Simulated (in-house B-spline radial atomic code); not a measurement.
# Sb¹⁵⁺: excited configurations

Aim: the energies of several excited configurations of Sb¹⁵⁺ above a reference configuration, each from its own self-consistent run.

Program: in-house B-spline radial atomic code version 1. Level of theory: Dirac-Hartree-Fock, average of configuration, Fermi nucleus, basis-set limit. These are calculated values, not measurements, unless marked.

## (1) The atom as given

* element: antimony (Z = 51)
* charge: +15
* electrons: 36
* configuration: [Ar] 3d10 4s2 4p6
* Hamiltonian: Dirac-Coulomb
* nucleus: Fermi, rms radius 4.680 fm

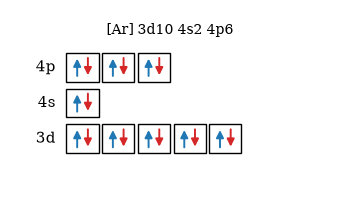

Outer shells as boxes.

Input settings:

```ini
Z = 51
electrons = 36.0
configuration = [Ar] 3d10 4s2 4p6
hamiltonian = dirac
method = hf
spin_polarised = False
nucleus = fermi
rms_radius = 4.6802
mass_number = 121
atomic_mass = 120.903811353
speed_of_light = 137.035999084
```

From the earlier run of the reference: total energy -6400.772435 hartree. Levels, eight at most:

```tsv
orbital	occupation	energy (eV)	<r> (bohr)
3s1/2	2	-1323.02	0.3266
3p1/2	2	-1191.51	0.3173
3p3/2	4	-1142.82	0.3279
3d3/2	4	-913.20	0.2996
3d5/2	6	-903.19	0.3030
4s1/2	2	-484.65	0.7330
4p1/2	2	-431.37	0.7529
4p3/2	4	-420.11	0.7713
```

## (2) Run with [Ar] 3d10 4s2 4p5 5p1

Settings: those of step 1 with these lines changed.

```diff
@@ -2,3 +2,3 @@
 electrons = 36.0
-configuration = [Ar] 3d10 4s2 4p6
+configuration = [Ar] 3d10 4s2 4p5 5p1
 hamiltonian = dirac
```

Results of the run (chosen fields of its result record, rounded):

```text
{
  "status": "converged",
  "iterations": 9,
  "energy [hartree]": {"total": -6393.42541645, "kinetic": 6752.2628951, "nuclear": -15034.2832871, "coulomb": 2042.75887893, "exact_exchange": -154.163903378},
  "breit [hartree]": {"gaunt": 5.257156, "retardation": -0.5368099, "frequency_dependence": -0.04794653},
  "qed [hartree]": {"self_energy": 3.585865, "uehling": -0.4744713, "wichmann_kroll": 0.01015344},
  "recoil [hartree]": 0.01986531,
  "total_with_corrections [hartree]": -6385.6116045,
  "orbitals [hartree, bohr; first row names the columns]": [
    ["name", "occ", "eps", "<r>"],
    ["1s1/2", 2.0, -1140.9552, 0.028416],
    ["2s1/2", 2.0, -188.85898, 0.12196],
    ["2p1/2", 2.0, -177.11036, 0.10328],
    ["2p3/2", 4.0, -167.81112, 0.1087],
    ["3s1/2", 2.0, -49.144244, 0.32635],
    ["3p1/2", 2.0, -44.308501, 0.31749],
    ["3p3/2", 4.0, -42.516497, 0.32812],
    ["3d3/2", 4.0, -34.093912, 0.29918],
    ["3d5/2", 6.0, -33.724937, 0.30258],
    ["4s1/2", 2.0, -18.091689, 0.7281],
    ["4p1/2", 1.6667, -16.210204, 0.74588],
    ["4p3/2", 3.3333, -15.789814, 0.76391],
    ["5p1/2", 0.33333, -8.3018933, 1.4184],
    ["5p3/2", 0.66667, -8.1595813, 1.4443]
  ],
  "sum_r [bohr^k]": {"-1": 294.7932, "1": 13.23581, "2": 8.888986},
  "energy_minus_base [hartree]": 7.34701904,
  "energy_minus_base_with_corrections [hartree]": 7.34098548
}
```

Run time: 1.2 s. Hardware: 1 thread, shared host.

energy_minus_base is the energy less that of the reference run.

## (3) Run with [Ne] 3s2 3p5 3d10 4s2 4p6 6g1

Settings: those of step 2 with these lines changed.

```diff
@@ -2,3 +2,3 @@
 electrons = 36.0
-configuration = [Ar] 3d10 4s2 4p5 5p1
+configuration = [Ne] 3s2 3p5 3d10 4s2 4p6 6g1
 hamiltonian = dirac
```

From the record:

```text
{
  "status": "converged",
  "iterations": 9,
  "energy [hartree]": {"total": -6362.03047799, "kinetic": 6719.61604055, "nuclear": -14927.1649694, "coulomb": 1996.09170654, "exact_exchange": -150.5732557},
  "breit [hartree]": {"gaunt": 5.209148, "retardation": -0.5299674, "frequency_dependence": -0.04716102},
  "qed [hartree]": {"self_energy": 3.586231, "uehling": -0.4747051, "wichmann_kroll": 0.0101581},
  "recoil [hartree]": 0.01983521,
  "total_with_corrections [hartree]": -6354.25693862,
  "orbitals [hartree, bohr; first row names the columns]": [
    ["name", "occ", "eps", "<r>"],
    ["1s1/2", 2.0, -1142.9991, 0.028413],
    ["2s1/2", 2.0, -190.5853, 0.12187],
    ["2p1/2", 2.0, -178.8671, 0.10331],
    ["2p3/2", 4.0, -169.5545, 0.10874],
    ["3s1/2", 2.0, -50.190841, 0.32474],
    ["3p1/2", 1.6667, -45.568599, 0.31699],
    ["3p3/2", 3.3333, -43.756361, 0.32757],
    ["3d3/2", 4.0, -35.353724, 0.29614],
    ["3d5/2", 6.0, -34.979816, 0.29943],
    ["4s1/2", 2.0, -18.742275, 0.71906],
    ["4p1/2", 2.0, -16.757893, 0.73426],
    ["4p3/2", 4.0, -16.320127, 0.75183],
    ["6g7/2", 0.44444, -3.6326444, 2.6522],
    ["6g9/2", 0.55556, -3.6323103, 2.6527]
  ],
  "sum_r [bohr^k]": {"-1": 292.6929, "1": 14.75948, "2": 14.92195},
  "energy_minus_base [hartree]": 38.7419575,
  "energy_minus_base_with_corrections [hartree]": 38.6956514
}
```

It took 1.6 s on 1 thread, shared host.

## (4) [Ar] 3d9 4s2 4p6 7s1

Settings: those of step 3 with these lines changed.

```diff
@@ -2,3 +2,3 @@
 electrons = 36.0
-configuration = [Ne] 3s2 3p5 3d10 4s2 4p6 6g1
+configuration = [Ar] 3d9 4s2 4p6 7s1
 hamiltonian = dirac
```

From the record:

```text
{
  "status": "converged",
  "iterations": 9,
  "energy [hartree]": {"total": -6371.51734711, "kinetic": 6731.27741805, "nuclear": -14943.2510688, "coulomb": 1991.81681684, "exact_exchange": -151.360513159},
  "breit [hartree]": {"gaunt": 5.249199, "retardation": -0.536293, "frequency_dependence": -0.04825347},
  "qed [hartree]": {"self_energy": 3.589466, "uehling": -0.4748394, "wichmann_kroll": 0.01016137},
  "recoil [hartree]": 0.0198885,
  "total_with_corrections [hartree]": -6363.70801754,
  "orbitals [hartree, bohr; first row names the columns]": [
    ["name", "occ", "eps", "<r>"],
    ["1s1/2", 2.0, -1142.8177, 0.028417],
    ["2s1/2", 2.0, -190.77997, 0.1219],
    ["2p1/2", 2.0, -179.03339, 0.10322],
    ["2p3/2", 4.0, -169.73128, 0.10863],
    ["3s1/2", 2.0, -50.493085, 0.32432],
    ["3p1/2", 2.0, -45.659506, 0.31471],
    ["3p3/2", 4.0, -43.838272, 0.32509],
    ["3d3/2", 3.6, -35.600897, 0.29557],
    ["3d5/2", 5.4, -35.224026, 0.29887],
    ["4s1/2", 2.0, -18.837015, 0.7183],
    ["4p1/2", 2.0, -16.850042, 0.73538],
    ["4p3/2", 4.0, -16.411536, 0.7531],
    ["7s1/2", 1.0, -3.8223395, 3.1573]
  ],
  "sum_r [bohr^k]": {"-1": 293.0083, "1": 15.27502, "2": 18.03617},
  "energy_minus_base [hartree]": 29.2550884,
  "energy_minus_base_with_corrections [hartree]": 29.2445724
}
```

Run time: 1.3 s. Hardware: 1 thread, shared host.

## (5) Run with [Ar] 3d10 4s2 4p5 8d1

Settings: those of step 4 with these lines changed.

```diff
@@ -2,3 +2,3 @@
 electrons = 36.0
-configuration = [Ar] 3d9 4s2 4p6 7s1
+configuration = [Ar] 3d10 4s2 4p5 8d1
 hamiltonian = dirac
```

From the record:

```text
{
  "status": "converged",
  "iterations": 9,
  "energy [hartree]": {"total": -6387.61514291, "kinetic": 6746.30685281, "nuclear": -15004.0239575, "coulomb": 2024.11109874, "exact_exchange": -154.009136927},
  "breit [hartree]": {"gaunt": 5.252829, "retardation": -0.5360592, "frequency_dependence": -0.04787104},
  "qed [hartree]": {"self_energy": 3.585863, "uehling": -0.4744893, "wichmann_kroll": 0.01015379},
  "recoil [hartree]": 0.01985166,
  "total_with_corrections [hartree]": -6379.80486561,
  "orbitals [hartree, bohr; first row names the columns]": [
    ["name", "occ", "eps", "<r>"],
    ["1s1/2", 2.0, -1141.5425, 0.028416],
    ["2s1/2", 2.0, -189.41789, 0.12195],
    ["2p1/2", 2.0, -177.67238, 0.10328],
    ["2p3/2", 4.0, -168.37193, 0.1087],
    ["3s1/2", 2.0, -49.673481, 0.32626],
    ["3p1/2", 2.0, -44.837053, 0.31741],
    ["3p3/2", 4.0, -43.043824, 0.32803],
    ["3d3/2", 4.0, -34.627951, 0.29901],
    ["3d5/2", 6.0, -34.258592, 0.30241],
    ["4s1/2", 2.0, -18.563652, 0.7268],
    ["4p1/2", 1.6667, -16.677376, 0.74438],
    ["4p3/2", 3.3333, -16.254612, 0.7622],
    ["8d3/2", 0.4, -2.3985162, 4.8329],
    ["8d5/2", 0.6, -2.3930826, 4.8442]
  ],
  "sum_r [bohr^k]": {"-1": 294.1999, "1": 16.62661, "2": 32.78881},
  "energy_minus_base [hartree]": 13.1572926,
  "energy_minus_base_with_corrections [hartree]": 13.1477244
}
```

Run time: 1.4 s. Hardware: 1 thread, shared host.

## (6) Run with [Ne] 3s2 3p5 3d10 4s2 4p6 7p1

Settings: those of step 5 with these lines changed.

```diff
@@ -2,3 +2,3 @@
 electrons = 36.0
-configuration = [Ar] 3d10 4s2 4p5 8d1
+configuration = [Ne] 3s2 3p5 3d10 4s2 4p6 7p1
 hamiltonian = dirac
```

From the record:

```text
{
  "status": "converged",
  "iterations": 9,
  "energy [hartree]": {"total": -6361.99260319, "kinetic": 6719.6296307, "nuclear": -14924.5770745, "coulomb": 1993.55183261, "exact_exchange": -150.596992003},
  "breit [hartree]": {"gaunt": 5.210664, "retardation": -0.5302326, "frequency_dependence": -0.04718508},
  "qed [hartree]": {"self_energy": 3.586254, "uehling": -0.4747019, "wichmann_kroll": 0.01015804},
  "recoil [hartree]": 0.01982987,
  "total_with_corrections [hartree]": -6354.21781703,
  "orbitals [hartree, bohr; first row names the columns]": [
    ["name", "occ", "eps", "<r>"],
    ["1s1/2", 2.0, -1143.052, 0.028414],
    ["2s1/2", 2.0, -190.64831, 0.12188],
    ["2p1/2", 2.0, -178.92881, 0.10332],
    ["2p3/2", 4.0, -169.61669, 0.10874],
    ["3s1/2", 2.0, -50.266203, 0.32477],
    ["3p1/2", 1.6667, -45.643856, 0.31703],
    ["3p3/2", 3.3333, -43.83213, 0.32761],
    ["3d3/2", 4.0, -35.427047, 0.2962],
    ["3d5/2", 6.0, -35.053303, 0.29948],
    ["4s1/2", 2.0, -18.829465, 0.71901],
    ["4p1/2", 2.0, -16.844982, 0.73413],
    ["4p3/2", 4.0, -16.40715, 0.75167],
    ["7p1/2", 0.33333, -3.6217477, 3.2734],
    ["7p3/2", 0.66667, -3.5809609, 3.3113]
  ],
  "sum_r [bohr^k]": {"-1": 292.6421, "1": 15.40543, "2": 19.07777},
  "energy_minus_base [hartree]": 38.7798323,
  "energy_minus_base_with_corrections [hartree]": 38.7347729
}
```

Wall time 1.4 s (1 thread, shared host).

## (7) All configurations in order

| net move | configuration | energy above the reference (eV) | with Breit, QED, recoil (eV) | largest <r> (bohr) |
| --- | --- | --- | --- | --- |
| 4p → 5p | [Ar] 3d10 4s2 4p5 5p1 | 199.92 | 199.76 | 1.44 |
| 4p → 8d | [Ar] 3d10 4s2 4p5 8d1 | 358.03 | 357.77 | 4.84 |
| 3d → 7s | [Ar] 3d9 4s2 4p6 7s1 | 796.07 | 795.79 | 3.16 |
| 3p → 6g | [Ne] 3s2 3p5 3d10 4s2 4p6 6g1 | 1054.22 | 1052.96 | 2.65 |
| 3p → 7p | [Ne] 3s2 3p5 3d10 4s2 4p6 7p1 | 1055.25 | 1054.03 | 3.31 |

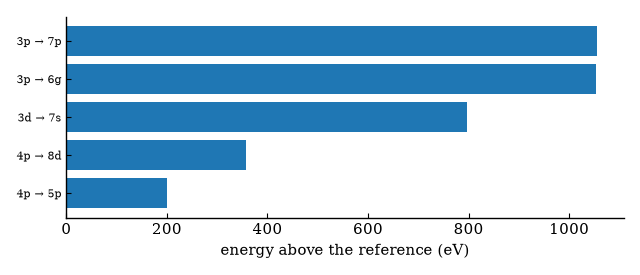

Energy of each configuration above the reference.

Quantum defects of the promoted electron, δ = n − ζ/√(−2ε) with ζ = 16 and ε its orbital energy in hartree:

| promotion | δ |
| --- | --- |
| 4p → 5p | 1.051 |
| 4p → 8d | 0.690 |
| 3d → 7s | 1.213 |
| 3p → 6g | 0.064 |
| 3p → 7p | 1.033 |

The lowest of them is 4p → 5p at 199.92 eV and the highest 3p → 7p at 1055.25 eV. 3 of them lie above the ionisation threshold that Koopmans' theorem gives (420.11 eV), where such states can decay by emitting an electron. The defect is largest for 7s (1.21) and least for 6g (0.06): low angular momentum penetrates the core, high angular momentum stays outside it. Two partly filled shells share a symmetry and can mix in the average, which may lower the energy, for: 4p → 5p; 3p → 7p. These are averages over configurations, without correlation, not spectroscopic levels.
